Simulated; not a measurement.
# Electron–phonon coupling along the phonon dispersion of Na

Na in the cubic space group Im3̄m, with a = 4.193 Å. Computed with PBE: phonons by linear response on 4 × 4 × 4 wavevectors and couplings interpolated to a 20 × 20 × 20 mesh, at the computed lattice constants. The area of each dot shows the half width of that phonon.

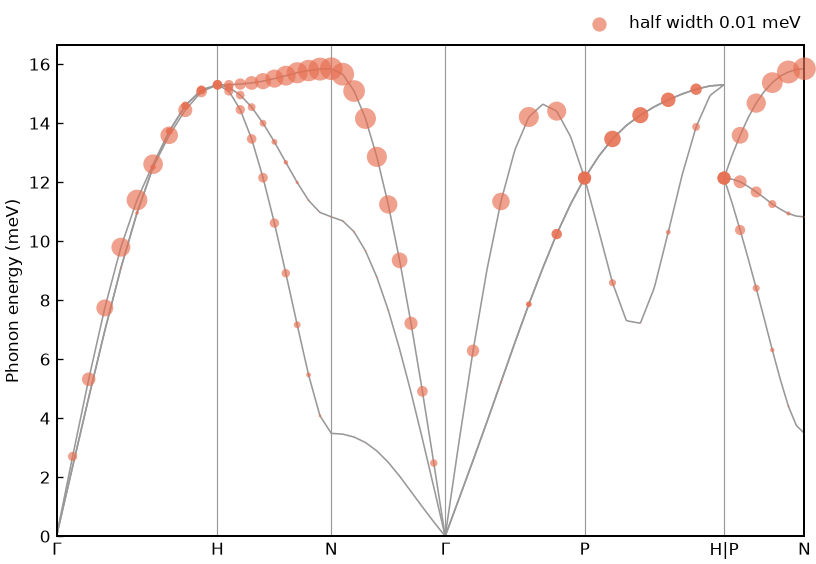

Phonons decay into electron–hole pairs, which gives them a width. The largest half width on these lines is 0.026 meV, for a phonon of 15.8 meV between N and H, about 10 % of the way from N. Dots stand at the 44 wavevectors for which widths are at hand; bare stretches of the lines say nothing on damping. Summed over the whole zone the coupling constant is λ = 0.19. Halving the mesh of the coupling within this run changes λ by 4 %, so it is settled no better than that.

The run (DFPT phonons and electron-phonon coupling, PBE, Na, 1 atom, k-mesh 12×12×12, cutoff 420 eV, q-mesh 4×4×4, dense mesh 20×20×20) took 2.1 min on 4 threads of Arm Neoverse V1, shared host.
